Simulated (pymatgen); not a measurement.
# MnF₂: X-ray powder diffraction

MnF₂, tetragonal, space group P4₂/mnm (No. 136); a = 4.874 Å and c = 3.311 Å. The X-ray powder pattern was calculated from the crystal structure from 2° to 5° for X-rays of 0.1173 Å (kinematic theory, neutral, spherical atoms, the atoms at rest). Lines under 1 % of the strongest are left out.

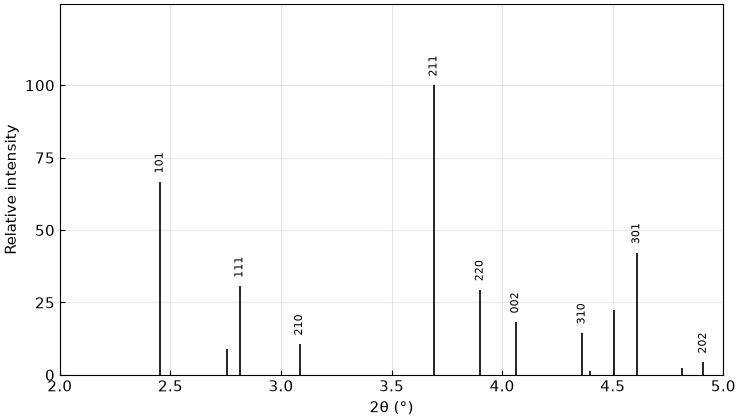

The highest line, (211), stands at 2θ = 3.69° (d = 1.821 Å). The next strongest, (101) at 2.45°, reaches 67 % of it. (211) gathers 16 equivalent planes, which helps it to its height in a powder. Towards low angles the pattern ends with (101) at 2.45°, from planes 2.739 Å apart.

The nine strongest lines:

| 2θ (°) | d (Å) | hkl | planes | relative intensity |
| --- | --- | --- | --- | --- |
| 2.45 | 2.739 | 101 | 8 | 67 |
| 2.81 | 2.388 | 111 | 8 | 31 |
| 3.08 | 2.180 | 210 | 8 | 11 |
| 3.69 | 1.821 | 211 | 16 | 100 |
| 3.90 | 1.723 | 220 | 4 | 29 |
| 4.06 | 1.655 | 002 | 2 | 18 |
| 4.36 | 1.541 | 310 | 8 | 14 |
| 4.50 | 1.492 | 112 | 8 | 22 |
| 4.61 | 1.458 | 301 | 8 | 42 |

Cost of the run (pymatgen, X-ray powder pattern, MnF2): 2.6 s of wall time on 1 thread of Arm Neoverse N1, shared host.
